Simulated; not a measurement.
# Dielectric response of BAs (110) films

Wanted: ε of zincblende BAs (110) by finite fields on slabs, and the band edges against the vacuum where run.

Program: an electronic-structure code. Level of theory: plane-wave DFT, PBE, built-in PAW, in the first sound run; inputs show where later runs differ. Results are calculated unless marked as measured.

The experiments to compare with:

“Optical properties of cubic boron arsenide” (2019, arxiv:1911.04914) reports for BAs, zinc blende, by spectroscopic ellipsometry (CVT-grown opaque bulk crystals, 300 K): band gap (direct gap from square of absorption coefficient, average of two …) about 4.12 eV [Extrapolated from square of absorption coefficient from ellipsometry; average of two …].

**1. Starting point**

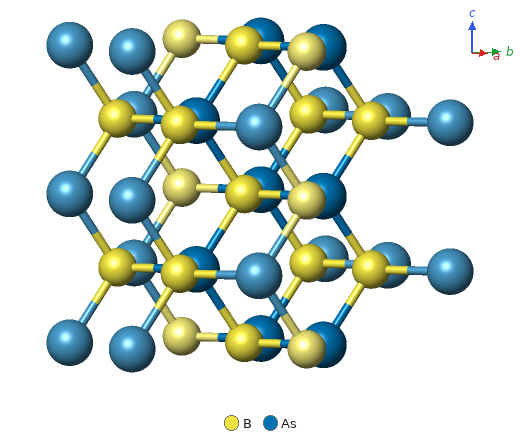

The starting structure, seen from the side, with the c axis up (boron yellow, arsenic blue). Some periodic images of atoms are drawn too.

The cell holds 10 atoms: 5 B and 5 As. Cell: a = 3.380 Å, b = 4.780 Å, c = 24.760 Å, α = 90.0°, β = 90.0°, γ = 90.0°. It derives from BAs (zincblende BAs). Vacuum lies along c.

**2. Relaxing the film, 10 atoms, units 5**

The structure is relaxed first, because levels and dipoles at a surface follow the positions of the outer atoms.

The input, input.yaml:

```yaml
crystal:
  lattice:
    - [3.37997041, 0.0, 0.0]
    - [0.0, 4.78, 0.0]
    - [0.0, 0.0, 24.7599408281]
  atoms:
    - { symbol: B, position: [0.5, 0.5, 0.3634903679] }
    - { symbol: As, position: [0.0, 0.75, 0.3634903679] }
    - { symbol: B, position: [0.0, 0.0, 0.4317451839] }
    - { symbol: As, position: [0.5, 0.25, 0.4317451839] }
    - { symbol: B, position: [0.5, 0.5, 0.5] }
    - { symbol: As, position: [0.0, 0.75, 0.5] }
    - { symbol: B, position: [0.0, 0.0, 0.5682548161] }
    - { symbol: As, position: [0.5, 0.25, 0.5682548161] }
    - { symbol: B, position: [0.5, 0.5, 0.6365096321] }
    - { symbol: As, position: [0.0, 0.75, 0.6365096321] }
kpoints:
  mp_grid: { grid: [8, 6, 1] }
hamiltonian:
  xc: pbe
scf:
  occupations: { method: fixed }
  convergence: { dr2_threshold: 1.0e-09 }
efield:
  axis: 3
  dipole_correction: true
  ramp_position: 0.97
  ramp_width: 0.06
relax:
  f_tol: 0.003
  max_steps: 100
output:
  write_potential: true
  write_density: true
  volumetric_format: npy
```

Launch:

```
> dft run input.yaml --threads 4 --pin off --max-ram 8192MiB --backend cpu --events-out ev --progress --plain --runs-dir out
```

Numbers of over 12 decimals in the logs are rounded to 6 here.

The program printed:

```text
Engine: dft, aarch64-unknown-linux-gnu
Pseudopotentials: kind: paw
Pseudopotential: B, paw, valence charge 3, recommended cutoff 420 eV (normal), B.paw
Pseudopotential: As, paw, valence charge 15, recommended cutoff 420 eV (normal), As.paw
Functional definition: PBE
  parameter kappa = 0.804
  parameter beta = 0.066725
  exchange = pbe_x(kappa = kappa, mu = beta*pi^2/3)
  correlation = pbe_c(beta = beta)
Crystal: 10 atoms, lattice volume = 400.028 Å³
Basis set: ecut = 420 eV, 7823 PW (Γ), exchange–correlation on 48×64×360 points (8 copies of the dense FFT grid, shifted against one another)
Bands: 55, of which v1, the nominal top of the filled ones, is band 45 counted from 1 (44 counted from 0)
Symmetry: 2 space group operations
k-points: 20 of 48 (time reversal used)
Non-local potential: B, projectors of the file, l = 0: 2, l = 1: 2, l = 2: 1
Non-local potential: As, projectors of the file, l = 0: 2, l = 1: 2, l = 2: 3, l = 3: 1
PAW form: soft (Blöchl's): semilocal exchange-correlation on the pseudo side does not see the compensation charge
PAW one-centre angular grid: B, 110 points (default); XC on 64 Gauss nodes
PAW one-centre angular grid: As, 590 points (default); XC on 64 Gauss nodes
Initial density: superposition of atomic densities (neutral atoms: chi_scale 0, normalization atom), corrected by the library's trained network
Initial wavefunctions: pseudopotential atomic-orbital guess
Functional: x = pbe(κ = 0.804, μ = 0.219515), c = pbe(β = 0.066725)
SCF iter   1: F=—  HF=-25055.898071 eV  |F-HF|=—  |Δ(HF+E_count)|=         —  Δρ=6.98e-3  dr2=3.52e-1  ethr=1.77e-3  p=0.000 e·Å  D=2.10e-14 V/Å  ΔV_dip=-0.00 eV  dr2_dipole=7.55e-9  V_vac-E_F(+/−)=4.86/4.86 eV  ⟨swp⟩=5.0  Hψ=3611  notcnv=0  defer=159
efield: sawtooth ramp at fractional position 0.9700 (set: `efield.ramp_position`, or a place that a band, a saddle search or an elastic batch's reference lends), width 0.0600; the density the first Hamiltonian is built on has a dipole p = 0.000 e·Å; the dipole correction subtracts the counter field D = 2.10e-14 V/Å, which shifts the + side's vacuum level by -0.00 eV against the − side's; the planar-averaged density in the ramp window peaks in size at 4.4e-6 e/Å³
preconditioner: auto → Resta (q_TF=auto, 2.128 Å⁻¹)  ε∞=2.5  [insulator: Δε(μ)=0.093 eV  Ē_g=9.589 eV  n_scr=60 (ndim 8)  ℏωp=11.7 eV  f_vac=0.593  ε∞_Penn≈2.5  vacuum switching on, ρ_ref=6.7e-3 e/Å³]
SCF iter   2: F=—  HF=-25055.851737 eV  |F-HF|=—  |Δ(HF+E_count)|=   4.63e-2  Δρ=3.55e-3  dr2=1.17e-1  ethr=3.91e-4  p=-0.000 e·Å  D=-1.55e-5 V/Å  ΔV_dip=0.00 eV  dr2_dipole=1.17e-6  V_vac-E_F(+/−)=4.80/4.79 eV  ⟨swp⟩=3.0  Hψ=1554  notcnv=0  defer=160  κ⁻¹=1.0e0(r=1)
density mixer auto → broyden: gapped, with many states about μ (density of states about μ 0.90 of a free-electron gas's, 60 screened modes)
[...]
SCF iter   6: F=—  HF=-25055.835646 eV  |F-HF|=—  |Δ(HF+E_count)|=   6.28e-4  Δρ=1.18e-3  dr2=1.06e-2  ethr=6.30e-6  p=-0.000 e·Å  D=-8.36e-5 V/Å  ΔV_dip=0.00 eV  dr2_dipole=1.71e-5  V_vac-E_F(+/−)=4.96/4.96 eV  ⟨swp⟩=2.0  Hψ=1125  notcnv=0  defer=158  κ⁻¹=1.0e-3(r=5)
SCF iter   7: F=—  HF=-25055.835755 eV  |F-HF|=—  |Δ(HF+E_count)|=   1.09e-4  Δρ=3.57e-4  dr2=1.13e-3  ethr=6.30e-6  p=-0.000 e·Å  D=-2.01e-5 V/Å  ΔV_dip=0.00 eV  dr2_dipole=6.86e-7  V_vac-E_F(+/−)=4.96/4.96 eV  ⟨swp⟩=2.0  Hψ=1103  notcnv=0  defer=158  κ⁻¹=6.1e-5(r=6)
SCF iter   8: F=—  HF=-25055.835708 eV  |F-HF|=—  |Δ(HF+E_count)|=   4.67e-5  Δρ=2.65e-4  dr2=5.73e-4  ethr=1.26e-6  p=0.000 e·Å  D=1.11e-5 V/Å  ΔV_dip=-0.00 eV  dr2_dipole=7.82e-8  V_vac-E_F(+/−)=4.97/4.97 eV  ⟨swp⟩=1.8  Hψ=1124  notcnv=0  defer=149  κ⁻¹=3.3e-6(r=7)
SCF iter   9: F=—  HF=-25055.835656 eV  |F-HF|=—  |Δ(HF+E_count)|=   5.17e-5  Δρ=1.99e-4  dr2=3.20e-4  ethr=6.37e-7  p=0.000 e·Å  D=5.08e-6 V/Å  ΔV_dip=-0.00 eV  dr2_dipole=3.13e-8  V_vac-E_F(+/−)=4.97/4.97 eV  ⟨swp⟩=1.1  Hψ=1034  notcnv=0  defer=129  κ⁻¹=8.3e-7(r=8)
[...]
SCF iter  94: F=—  HF=-25055.835622 eV  |F-HF|=—  |Δ(HF+E_count)|=   1.05e-5  Δρ=1.98e-5  dr2=3.12e-6  ethr=3.41e-9  p=-0.000 e·Å  D=-6.50e-10 V/Å  ΔV_dip=0.00 eV  dr2_dipole=5.78e-16  V_vac-E_F(+/−)=4.97/4.97 eV  ⟨swp⟩=2.0  Hψ=1263  notcnv=0  defer=111  κ⁻¹=1.7e-12(r=8)
SCF iter  95: F=—  HF=-25055.835622 eV  |F-HF|=—  |Δ(HF+E_count)|=  4.22e-10  Δρ=1.98e-5  dr2=3.11e-6  ethr=3.41e-9  p=-0.000 e·Å  D=-2.75e-9 V/Å  ΔV_dip=0.00 eV  dr2_dipole=1.68e-14  V_vac-E_F(+/−)=4.97/4.97 eV  ⟨swp⟩=1.0  Hψ=1032  notcnv=0  defer=111  κ⁻¹=1.1e-12(r=8)
SCF iter  96: F=—  HF=-25055.835622 eV  |F-HF|=—  |Δ(HF+E_count)|=   2.33e-8  Δρ=1.94e-5  dr2=3.01e-6  ethr=3.41e-9  p=0.000 e·Å  D=5.35e-9 V/Å  ΔV_dip=-0.00 eV  dr2_dipole=7.81e-14  V_vac-E_F(+/−)=4.97/4.97 eV  ⟨swp⟩=1.0  Hψ=1032  notcnv=0  defer=111  κ⁻¹=1.1e-12(r=8)
SCF iter  97: F=—  HF=-25055.835622 eV  |F-HF|=—  |Δ(HF+E_count)|=  3.42e-10  Δρ=1.94e-5  dr2=3.01e-6  ethr=3.34e-9  p=-0.000 e·Å  D=-6.23e-10 V/Å  ΔV_dip=0.00 eV  dr2_dipole=1.40e-14  V_vac-E_F(+/−)=4.97/4.97 eV  ⟨swp⟩=1.0  Hψ=1032  notcnv=0  defer=111  κ⁻¹=7.0e-13(r=8)
SCF iter  98: F=—  HF=-25055.835622 eV  |F-HF|=—  |Δ(HF+E_count)|=   1.96e-9  Δρ=1.94e-5  dr2=3.00e-6  ethr=3.34e-9  p=-0.000 e·Å  D=-9.43e-10 V/Å  ΔV_dip=0.00 eV  dr2_dipole=4.46e-16  V_vac-E_F(+/−)=4.97/4.97 eV  ⟨swp⟩=1.0  Hψ=2212  notcnv=0  κ⁻¹=1.0e-12(r=8)
SCF iter  99: F=—  HF=-25055.835622 eV  |F-HF|=—  |Δ(HF+E_count)|=   1.78e-9  Δρ=1.95e-5  dr2=3.01e-6  ethr=3.34e-9  p=-0.000 e·Å  D=-1.68e-9 V/Å  ΔV_dip=0.00 eV  dr2_dipole=1.83e-16  V_vac-E_F(+/−)=4.97/4.97 eV  ⟨swp⟩=1.0  Hψ=2212  notcnv=0  κ⁻¹=6.6e-13(r=8)
SCF iter 100: F=—  HF=-25055.835622 eV  |F-HF|=—  |Δ(HF+E_count)|=   7.99e-9  Δρ=1.93e-5  dr2=2.98e-6  ethr=3.34e-9  p=-0.000 e·Å  D=-5.16e-9 V/Å  ΔV_dip=0.00 eV  dr2_dipole=2.96e-14  V_vac-E_F(+/−)=4.97/4.97 eV  ⟨swp⟩=1.0  Hψ=2212  notcnv=0  κ⁻¹=6.7e-13(r=8)
Error: did not converge after 100 iterations: dr2 = 2.98e-6 (threshold 1.00e-9), under the density mixer `broyden`, the choice of which `scf.mixing.algorithm: auto` left to the run (type `scf.mixing.algorithm: broyden` to keep it); at k-index 18, counted from 0 in this SCF's own list of k-points, the highest band that the last eigensolve's fill by count filled, 0.274313 eV, and the lowest that it left empty, 0.275053 [...]
```

Wall time 63 s (4 threads of Arm Neoverse V1, shared host); peak memory 0.9 GiB.

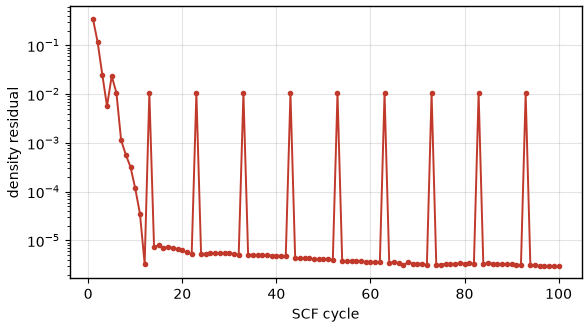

Residual by cycle in this run.

No converged result was reached; the numbers in the log don't describe the system.

After 100 cycles the residual stands at 3.0e-6, against 4.3e-6 at cycle 51 and a least value of 3.0e-6.

The program's message: “Error: did not converge after 100 iterations: dr2 = 2.98e-6 (threshold 1.00e-9), under the density mixer `broyden`, the choice of which `scf.mixing.algorithm: auto` left to the run (type `scf.mixing.a …”

**3. Relaxation, 16 atoms, units 8**

System of this step: BAs (110), 8 units. The cell holds 16 atoms: 8 B and 8 As. Cell: a = 3.380 Å, b = 4.780 Å, c = 29.830 Å, α = 90.0°, β = 90.0°, γ = 90.0°. It derives from BAs (zincblende BAs). Vacuum lies along c.

The next thickness, treated alike, so that differences show the interior and the faces cancel.

input.yaml, the sections that differ from step 2:

```yaml
crystal:
  lattice:
    - [3.37997041, 0.0, 0.0]
    - [0.0, 4.78, 0.0]
    - [0.0, 0.0, 29.8298964493]
  atoms:
    - { symbol: B, position: [0.5, 0.5, 0.3017107356] }
    - { symbol: As, position: [0.0, 0.75, 0.3017107356] }
    - { symbol: B, position: [0.0, 0.0, 0.3583648111] }
    - { symbol: As, position: [0.5, 0.25, 0.3583648111] }
    - { symbol: B, position: [0.5, 0.5, 0.4150188867] }
    - { symbol: As, position: [0.0, 0.75, 0.4150188867] }
    - { symbol: B, position: [0.0, 0.0, 0.4716729622] }
    - { symbol: As, position: [0.5, 0.25, 0.4716729622] }
    - { symbol: B, position: [0.5, 0.5, 0.5283270378] }
    - { symbol: As, position: [0.0, 0.75, 0.5283270378] }
    - { symbol: B, position: [0.0, 0.0, 0.5849811133] }
    - { symbol: As, position: [0.5, 0.25, 0.5849811133] }
    - { symbol: B, position: [0.5, 0.5, 0.6416351889] }
    - { symbol: As, position: [0.0, 0.75, 0.6416351889] }
    - { symbol: B, position: [0.0, 0.0, 0.6982892644] }
    - { symbol: As, position: [0.5, 0.25, 0.6982892644] }
# kpoints, hamiltonian, scf, efield, relax, output: as in step 2
```

The program printed:

```text
[...]
Crystal: 16 atoms, lattice volume = 481.940 Å³
Basis set: ecut = 420 eV, 9399 PW (Γ), exchange–correlation on 48×64×400 points (8 copies of the dense FFT grid, shifted against one another)
Bands: 88, of which v1, the nominal top of the filled ones, is band 72 counted from 1 (71 counted from 0)
Symmetry: 2 space group operations
[...]
- { symbol: B, position: [-1.2479908849234032e-18, -0.00937199, 0.585209] }
    - { symbol: As, position: [0.5, 0.240858, 0.586113] }
    - { symbol: B, position: [0.5, 0.489646, 0.643360] }
    - { symbol: As, position: [-8.777777761471196e-19, 0.736582, 0.642889] }
    - { symbol: B, position: [-2.5621948257744017e-18, 0.052143, 0.687319] }
    - { symbol: As, position: [0.5, 0.261323, 0.706094] }
[key lines of the parts left out:]
SCF converged after 7 iterations
Free energy (F): -40093.848425 eV
Fermi energy:    2.195079 eV
Dipole field:    D = 0.000007 V/Å  (p = 0.000019 e·Å, saw-weighted, corrected)
Work function:   Φ+ = 5.0430 eV   Φ− = 5.0432 eV
```

Wall time 2.8 min (4 threads); peak memory 1.4 GiB.

Step by step:

| step | energy less that of the first step (eV) | largest force component (eV/Å) |
| --- | --- | --- |
| 1 | 0.0000 | 2.2139 |
| 2 | -1.2265 | 1.3807 |
| 3 | -1.6700 | 0.3497 |
| 4 | -1.6605 | 0.4794 |
| 5 | -1.6871 | 0.0366 |
| 6 | -1.6872 | 0.0057 |
| 7 | -1.6873 | 0.0012 |

Relaxation step 4 was tried and not accepted.

Forces are held to the 2 operations that the run works with; a distortion that breaks them can't arise in this run.

The atoms that moved most (Å):

| atom | dx | dy | dz | length |
| --- | --- | --- | --- | --- |
| B15 | 0.000 | 0.249 | -0.327 | 0.411 |
| B1 | 0.000 | 0.249 | 0.327 | 0.411 |
| As16 | 0.000 | 0.054 | 0.233 | 0.239 |
| As2 | 0.000 | 0.054 | -0.233 | 0.239 |
| As4 | 0.000 | -0.064 | -0.037 | 0.074 |
| As14 | 0.000 | -0.064 | 0.037 | 0.074 |
| B3 | 0.000 | -0.049 | -0.051 | 0.071 |
| B13 | 0.000 | -0.049 | 0.051 | 0.071 |

Running mean over 1.69 Å of the planar mean; the ramp of the sawtooth is left out. The electron's electrostatic potential energy less the highest filled level by z:

```csv
z (Å),electron's electrostatic potential energy less the highest filled level (eV)
4,5.04
5,5.04
6,5.01
7,4.55
8,1.63
9,-2.83
10,-4.60
11,-4.07
12,-4.06
13,-4.09
14,-4.10
15,-4.09
16,-4.09
17,-4.08
18,-4.03
19,-4.12
20,-4.50
21,-2.39
22,2.27
23,4.74
24,5.02
25,5.04
26,5.04
```

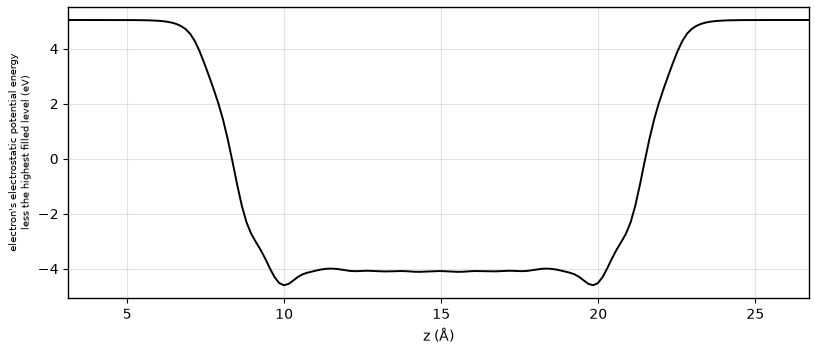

Electron's electrostatic potential energy less the highest filled level, plotted against z.

The relaxation took 7 steps and lowered the energy by 1.7 eV; the largest force on the free atoms ends at 0.0012 eV/Å.

The gap is 0.29 eV, with the valence edge 5.04 eV and the conduction edge 4.75 eV under the upper vacuum level.

(Continued in part 2 of 4.)

[Logs are printed without paths, hosts, clocks, repeated set-up lines and the standing remarks that a program may print on its own settings, such as how far it seeks lower states.]

[Hosts, paths, dates, database ids (printed as entryN), source tags and the programs' standing remarks are cut or masked in the printed files.]

[Maps of the electrostatic potential energy from the program leave out the sawtooth potential of an applied field or a dipole correction, so their vacuum need not be flat; planar profiles and work functions include it.]
